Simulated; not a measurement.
# LiY3: single points about a listed cell

Aim: see how energy, forces, stress and gap of LiY3 answer to further strains and shifts, other functionals. Nothing is relaxed unless a step says so.

Method: DFT PBE, scalar-relativistic, plane waves, PAW.

### 1 The structure to begin with

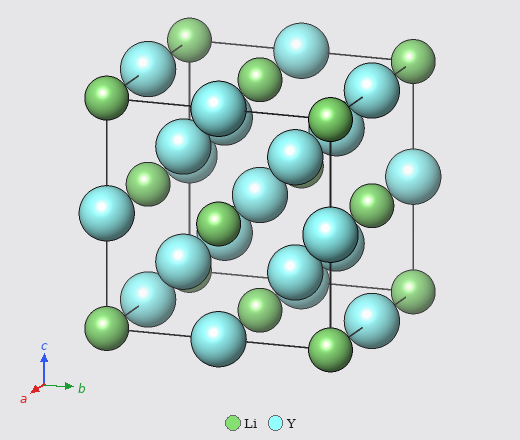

Start, viewed slightly off an axis; lithium green, yttrium light teal. Atoms on the faces are drawn again on the opposite ones. The cell drawn here is the conventional one.

As a file:

```cif
data_structure
_symmetry_space_group_name_H-M 'P 1'
_symmetry_Int_Tables_number 1
_cell_length_a 5.5152
_cell_length_b 5.5152
_cell_length_c 5.5152
_cell_angle_alpha 60.000
_cell_angle_beta 60.000
_cell_angle_gamma 60.000
_cell_volume 118.62
loop_
_atom_site_label
_atom_site_type_symbol
_atom_site_fract_x
_atom_site_fract_y
_atom_site_fract_z
_atom_site_occupancy
Li1 Li 0.00000 0.00000 0.00000 1
Y1 Y 0.25000 0.25000 0.25000 1
Y2 Y 0.75000 0.75000 0.75000 1
Y3 Y 0.50000 0.50000 0.50000 1
```

The structure comes from the Materials Project (structure only).

### 2 A distortion that keeps the symmetry

What differs from the listed cell: strain xx, yy, zz, yz, xz, xy = +3.9, +3.9, +3.9, +0.0, +0.0, +0.0 %.

File input.yaml:

```yaml
crystal:
  lattice:
    - [0.0, 4.0523752117, 4.0523752117]
    - [4.0523752117, 0.0, 4.0523752117]
    - [4.0523752117, 4.0523752117, 0.0]
  atoms:
    - { symbol: Li, position: [0.0, 0.0, 0.0] }
    - { symbol: "Y", position: [0.25, 0.25, 0.25] }
    - { symbol: "Y", position: [0.75, 0.75, 0.75] }
    - { symbol: "Y", position: [0.5, 0.5, 0.5] }
basis:
  ecutwfc: 420
kpoints:
  mp_grid: { grid: [10, 10, 10] }
hamiltonian:
  xc: pbe
scf:
  occupations: { method: gaussian, width: 0.1 }
output:
  forces: true
  stress: true
  eigenvalues: true
```

The run is started by

```
> dft run input.yaml --threads 1 --pin off --max-ram 1331MiB --backend cpu --events-out ev --progress --plain --runs-dir out
```

Log, shortened:

```text
Warning: RAYON_NUM_THREADS=1 ignored (pool sized by the plan → 1); use --threads N
[...]
Pseudopotentials: kind: paw
Pseudopotential: Li, paw, valence charge 3, recommended cutoff 420 eV (normal), Li.paw
Pseudopotential: Y, paw, valence charge 11, recommended cutoff 420 eV (normal), Y.paw
Functional definition: PBE
[...]
Crystal: 4 atoms, lattice volume = 133.094 Å³
Basis set: ecut = 420 eV, 2637 PW (Γ), exchange–correlation on 80×80×80 points (8 copies of the dense FFT grid, shifted against one another)
Bands: 22, of which v1, the nominal top of the filled ones, is band 18 counted from 1 (17 counted from 0)
Symmetry: 48 space group operations
Space group: Fm-3m (ITA 225), of the structure as read, at distance tolerance 5.1e-5 Å
k-points: 47 of 1000
[...]
SCF iter   1: F=—  HF=-11749.784449 eV  |F-HF|=—  |Δ(HF+E_count)|=         —  Δρ=3.05e-3  dr2=1.81e-2  ethr=1.77e-3  ⟨swp⟩=4.8  Hψ=4549  notcnv=0
[...]
SCF iter   6: F=-11749.783253 eV  HF=-11749.783253 eV  |F-HF|=6.74e-9  |Δ(HF+E_count)|=   2.04e-8  Δρ=4.94e-6  dr2=5.02e-8  ethr=2.78e-10  ⟨swp⟩=5.4  Hψ=4266  notcnv=0
[...]
SCF converged after 6 iterations
Free energy (F): -11749.783253 eV
[...]
E sigma→0 (E₀):  -11749.771690 eV
Entropy (-TS):   -0.023127 eV (-5.782 meV/atom)
Fermi energy:    6.909468 eV
[...]
--- Forces (eV/Å), atoms counted from 1 ---
  atom   1  Li    -0.00000000     0.00000000    -0.00000000
  atom   2  Y      0.00000000    -0.00000000    -0.00000000
  atom   3  Y      0.00000000     0.00000000    -0.00000000
  atom   4  Y      0.00000000     0.00000000    -0.00000000
[...]
--- Stress (GPa, compression-positive) ---
       -3.145634       0.000000       0.000000
       -0.000000      -3.145634      -0.000000
        0.000000      -0.000000      -3.145634
  P = ⅓ Tr σ = -3.1456 GPa (-31.456 kbar)
--- Band table (eV; the first three rows and the last of 47) ---
  k-point 0: bands = ["-38.9961", "-36.3566", "-36.3374", "-36.1361", "-16.3470", "-16.3470", "-16.3470", "-16.3372", "-16.3372", "-16.3372", "-16.0623", "-16.0623", "-16.0623", "2.5466", "6.1690", "6.1690", "6.5359", "6.5359", "6.5359", "7.3095", "7.3095", "7.3095"]
[...]
```

Run time: 13 s. Hardware: 1 thread of an x86-64 CPU, shared host; peak memory 0.45 GiB.

### 3 Changing settings: n_extra_bands 2

Changes to input.yaml since step 2:

```diff
@@ -18,5 +18,6 @@
   occupations: { method: gaussian, width: 0.1 }
+  n_extra_bands: 2
 output:
   forces: true
+  eigenvalues: true
   stress: true
-  eigenvalues: true
```

The run is started by

```
> dft run input.yaml --threads 1 --pin off --max-ram 1331MiB --backend cpu --events-out ev --progress --plain --runs-dir out
```

Log, shortened:

```text
Warning: RAYON_NUM_THREADS=1 ignored (pool sized by the plan → 1); use --threads N
scf.n_extra_bands = 2 over 18 filled bands (N_el = 36.0): the run solves 20 bands
[...]
[... 4 set-up lines as earlier in the session ...]
[...]
Crystal: 4 atoms, lattice volume = 133.094 Å³
Basis set: ecut = 420 eV, 2637 PW (Γ), exchange–correlation on 80×80×80 points (8 copies of the dense FFT grid, shifted against one another)
Bands: 20, of which v1, the nominal top of the filled ones, is band 18 counted from 1 (17 counted from 0)
[... 2 set-up lines as earlier in the session ...]
k-points: 47 of 1000
[...]
SCF converged after 6 iterations
Free energy (F): -11749.783253 eV
[...]
E sigma→0 (E₀):  -11749.771691 eV
Entropy (-TS):   -0.023124 eV (-5.781 meV/atom)
Fermi energy:    6.909476 eV
[...]
--- Forces (eV/Å), atoms counted from 1 ---
  atom   1  Li    -0.00000000     0.00000000    -0.00000000
  atom   2  Y     -0.00000000    -0.00000000     0.00000000
  atom   3  Y     -0.00000000    -0.00000000     0.00000000
  atom   4  Y      0.00000000    -0.00000000    -0.00000000
[...]
--- Stress (GPa, compression-positive) ---
       -3.145632       0.000000      -0.000000
        0.000000      -3.145632      -0.000000
        0.000000      -0.000000      -3.145632
  P = ⅓ Tr σ = -3.1456 GPa (-31.456 kbar)
--- Band table (eV; the first three rows and the last of 47) ---
  k-point 0: bands = ["-38.9960", "-36.3566", "-36.3374", "-36.1361", "-16.3470", "-16.3470", "-16.3470", "-16.3372", "-16.3372", "-16.3372", "-16.0623", "-16.0623", "-16.0623", "2.5466", "6.1690", "6.1690", "6.5359", "6.5359", "6.5359", "7.3095"]
[...]
```

Run time: 15 s. Hardware: 1 thread of an x86-64 CPU, shared host; peak memory 0.45 GiB.

| run | ending | energy change | pressure (GPa) | gap (eV) | force (eV/Å) | cycles | time |
| --- | --- | --- | --- | --- | --- | --- | --- |
| step 2 | converged | 0 | -3.1 | 0.00 | 0.00 | 6 | 13 s |
| variant | converged | 0.0 meV/atom | -3.1 | 0.00 | 0.00 | 6 | 15 s |

Energy and cycle count are those of the reference, so the change (band count) left the result and the number of cycles as they were.

### 4 A change within a subgroup

What differs from the listed cell: strain xx, yy, zz, yz, xz, xy = -2.4, -2.4, -2.4, +1.0, -1.0, -1.0 %; atoms moved by 0.03 Å root mean square, at most 0.04 Å.

File input.yaml:

```yaml
crystal:
  lattice:
    - [-0.07799704, 3.8449420838, 3.8449420838]
    - [3.7669450438, 0.0, 3.7669450438]
    - [3.7669450438, 3.7669450438, 0.0]
  atoms:
    - { symbol: Li, position: [0.0, 0.0, 0.0] }
    - { symbol: "Y", position: [0.2405785281, 0.2531404906, 0.2531404906] }
    - { symbol: "Y", position: [0.7594214719, 0.7468595094, 0.7468595094] }
    - { symbol: "Y", position: [0.5, 0.5, 0.5] }
basis:
  ecutwfc: 420
kpoints:
  mp_grid: { grid: [8, 9, 9] }
hamiltonian:
  xc: pbe
scf:
  occupations: { method: gaussian, width: 0.1 }
output:
  forces: true
  stress: true
  eigenvalues: true
  populations: true
```

The run is started by

```
> dft run input.yaml --threads 1 --pin off --max-ram 1331MiB --backend cpu --events-out ev --progress --plain --runs-dir out
```

Log, shortened:

```text
Warning: crystal.symmetry: narrowed to the stabiliser of the k-point mesh — unitary ops 12 → 4; excluded 8 operations that carry a point of the 8×9×9 mesh (shift [0, 0, 0]) off the mesh (the run samples exactly the mesh kpoints.mp_grid names, as under crystal.symmetry.detect: false, and [...]
Warning: RAYON_NUM_THREADS=1 ignored (pool sized by the plan → 1); use --threads N
[...]
[... 4 set-up lines as earlier in the session ...]
[...]
Crystal: 4 atoms, lattice volume = 110.225 Å³
Basis set: ecut = 420 eV, 2139 PW (Γ), exchange–correlation on 80×72×72 points (8 copies of the dense FFT grid, shifted against one another)
Bands: 22, of which v1, the nominal top of the filled ones, is band 18 counted from 1 (17 counted from 0)
Symmetry: 4 space group operations
k-points: 185 of 648
[...]
SCF iter   1: F=—  HF=-11749.854203 eV  |F-HF|=—  |Δ(HF+E_count)|=         —  Δρ=2.96e-3  dr2=1.14e-2  ethr=1.77e-3  ⟨swp⟩=4.5  Hψ=16940  notcnv=0
[...]
SCF iter   6: F=-11749.851796 eV  HF=-11749.851796 eV  |F-HF|=4.73e-9  |Δ(HF+E_count)|=   5.73e-8  Δρ=4.89e-6  dr2=3.56e-8  ethr=2.78e-10  ⟨swp⟩=4.8  Hψ=14509  notcnv=0
[...]
SCF converged after 6 iterations
Free energy (F): -11749.851796 eV
[...]
E sigma→0 (E₀):  -11749.842499 eV
Entropy (-TS):   -0.018594 eV (-4.649 meV/atom)
Fermi energy:    8.700357 eV
[...]
--- Forces (eV/Å), atoms counted from 1 ---
  atom   1  Li     0.00000000     0.00000000     0.00000000
  atom   2  Y     -0.04530889     0.04901063     0.04901063
  atom   3  Y      0.04530889    -0.04901063    -0.04901063
  atom   4  Y      0.00000000    -0.00000000     0.00000000
[...]
--- Stress (GPa, compression-positive) ---
        2.807312       0.552585       0.552585
        0.552585       2.788753      -0.545148
        0.552585      -0.545148       2.788753
  P = ⅓ Tr σ = 2.7949 GPa (27.949 kbar)
--- Band table (eV; the first three rows and the last of 185) ---
[... band rows left out ...]
[...]
--- Löwdin populations: 4 sites ---
  site symbol       q [e]
     0     Li      2.5994
     1      Y     10.9695
     2      Y     10.9695
     3      Y     11.2371
  spilling = 0.006237 (of n_electrons = 36.000000)
```

It took 52 s on 1 thread of an x86-64 CPU, shared host; peak memory 0.6 GiB.

Site by site:

| atom | Löwdin electrons |
| --- | --- |
| Li1 | 2.60 |
| Y2 | 10.97 |
| Y3 | 10.97 |
| Y4 | 11.24 |

The Löwdin counts miss 0.22 of the 36 electrons, which the atomic orbitals do not span, so they are no charges.

### 5 A distortion of lower symmetry

What differs from the listed cell: strain xx, yy, zz, yz, xz, xy = +0.5, +0.5, +0.5, +6.0, -6.0, -6.0 %; atoms moved by 0.15 Å root mean square, at most 0.22 Å.

File input.yaml:

```yaml
crystal:
  lattice:
    - [-0.46798224, 4.1537713637, 4.1537713637]
    - [3.6857891237, 0.0, 3.6857891237]
    - [3.6857891237, 3.6857891237, 0.0]
  atoms:
    - { symbol: Li, position: [0.0201290952, -0.0067096984, -0.0067096984] }
    - { symbol: "Y", position: [0.2889106763, 0.2370297746, 0.2370297746] }
    - { symbol: "Y", position: [0.7007806453, 0.7664064516, 0.7664064516] }
    - { symbol: "Y", position: [0.4901795831, 0.5032734723, 0.5032734723] }
basis:
  ecutwfc: 420
kpoints:
  mp_grid: { grid: [8, 9, 9] }
hamiltonian:
  xc: pbe
scf:
  occupations: { method: gaussian, width: 0.1 }
output:
  forces: true
  stress: true
  eigenvalues: true
  populations: true
```

The run is started by

```
> dft run input.yaml --threads 1 --pin off --max-ram 1331MiB --backend cpu --events-out ev --progress --plain --runs-dir out
```

Log, shortened:

```text
Warning: crystal.symmetry: narrowed to the stabiliser of the k-point mesh — unitary ops 6 → 2; excluded 4 operations that carry a point of the 8×9×9 mesh (shift [0, 0, 0]) off the mesh (the run samples exactly the mesh kpoints.mp_grid names, as under crystal.symmetry.detect: false, and [...]
Warning: RAYON_NUM_THREADS=1 ignored (pool sized by the plan → 1); use --threads N
[...]
[... 4 set-up lines as earlier in the session ...]
[...]
Crystal: 4 atoms, lattice volume = 119.216 Å³
Basis set: ecut = 420 eV, 2321 PW (Γ), exchange–correlation on 80×72×72 points (8 copies of the dense FFT grid, shifted against one another)
Bands: 22, of which v1, the nominal top of the filled ones, is band 18 counted from 1 (17 counted from 0)
Symmetry: 2 space group operations
k-points: 185 of 648 (time reversal used)
[...]
SCF iter   1: F=—  HF=-11749.287647 eV  |F-HF|=—  |Δ(HF+E_count)|=         —  Δρ=3.00e-3  dr2=2.02e-2  ethr=1.77e-3  ⟨swp⟩=4.6  Hψ=17154  notcnv=0
[...]
SCF iter   6: F=-11749.284808 eV  HF=-11749.284808 eV  |F-HF|=7.75e-9  |Δ(HF+E_count)|=   9.87e-8  Δρ=6.51e-6  dr2=7.14e-8  ethr=2.78e-10  ⟨swp⟩=3.1  Hψ=16342  notcnv=0
[...]
SCF converged after 6 iterations
Free energy (F): -11749.284808 eV
[...]
E sigma→0 (E₀):  -11749.268469 eV
Entropy (-TS):   -0.032677 eV (-8.169 meV/atom)
Fermi energy:    7.790509 eV
[...]
--- Forces (eV/Å), atoms counted from 1 ---
  atom   1  Li     0.08535749    -0.08531937    -0.08531937
  atom   2  Y      0.38702115    -0.38777458    -0.38777458
  atom   3  Y     -0.45311305     0.45391113     0.45391113
  atom   4  Y     -0.01926128     0.01917976     0.01917976
[...]
--- Stress (GPa, compression-positive) ---
        1.207705       3.033621       3.033621
        3.033621       1.223802      -3.031463
        3.033621      -3.031463       1.223802
  P = ⅓ Tr σ = 1.2184 GPa (12.184 kbar)
--- Band table (eV; the first three rows and the last of 185) ---
[... band rows left out ...]
[...]
--- Löwdin populations: 4 sites ---
  site symbol       q [e]
     0     Li      2.6358
     1      Y     10.9456
     2      Y     10.9244
     3      Y     11.2485
  spilling = 0.006825 (of n_electrons = 36.000000)
```

It took 88 s on 1 thread of an x86-64 CPU, shared host; peak memory 0.64 GiB.

Per atom:

| atom | Löwdin electrons |
| --- | --- |
| Li1 | 2.64 |
| Y2 | 10.95 |
| Y3 | 10.92 |
| Y4 | 11.25 |

The Löwdin counts miss 0.25 of the 36 electrons, which the atomic orbitals do not span, so they are no charges.

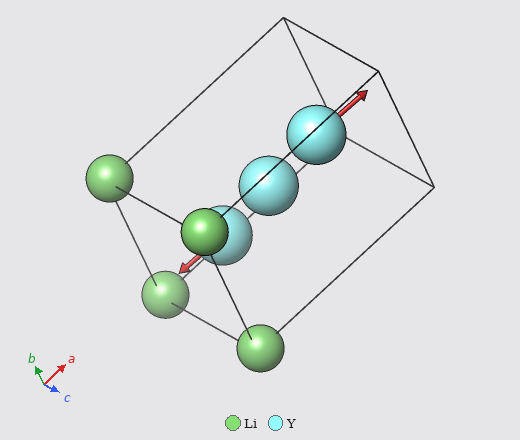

The distorted cell with the forces as red arrows; the longest stands for 0.79 eV/Å.

(Continued in part 2 of 2.)
